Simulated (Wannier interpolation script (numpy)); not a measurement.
# How OsSi turns charge current into spin current

OsSi in the cubic space group Pm3̄m, with a = 2.938 Å. PBE with spin–orbit coupling in the unnamed code, Wannier interpolation from 5 × 5 × 5 to 105 × 105 × 105 k-points, with Fermi occupations at 100 K. Here σ^z_xy means spin along z carried along x by a field along y, in units of (ħ/e) S/cm; papers that use ħ/2e print twice the number. In this cubic crystal one number holds for every such set of perpendicular axes, up to the sign.

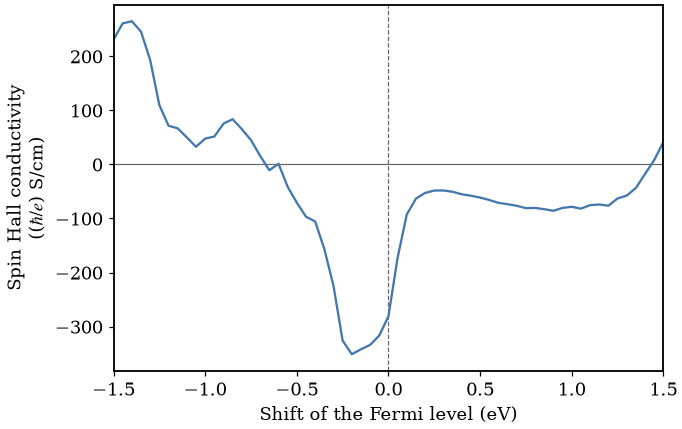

The spin Hall conductivity of the neutral crystal, at zero shift, is −281 (ħ/e) S/cm. It is sensitive to the filling: within 0.1 eV to either side it ranges from −334 to −92 (ħ/e) S/cm. The curve lies farthest from zero at −0.20 eV, with −351 (ħ/e) S/cm. Quantum ESPRESSO, with its own potentials, gives −293 (ħ/e) S/cm for the same cell. Small kinks in the curve can come from the finite mesh. The horizontal axis shifts the Fermi level through fixed bands, a rough stand-in for doping or alloying. Only the intrinsic part is computed, which comes from the bands of the perfect crystal; scattering at impurities adds to it in experiment. The structure is taken as given: this run doesn't tell whether it is the form that the compound takes at room conditions.

The run (Wannier interpolation script, sums over meshes up to 105×105×105, PBE, spin-orbit, SiOs, 2 atoms, k-mesh 5×5×5, cutoff 500 eV) took 72 s on 2 threads of Arm Neoverse V2, shared host. The earlier runs whose files it reads are not counted.
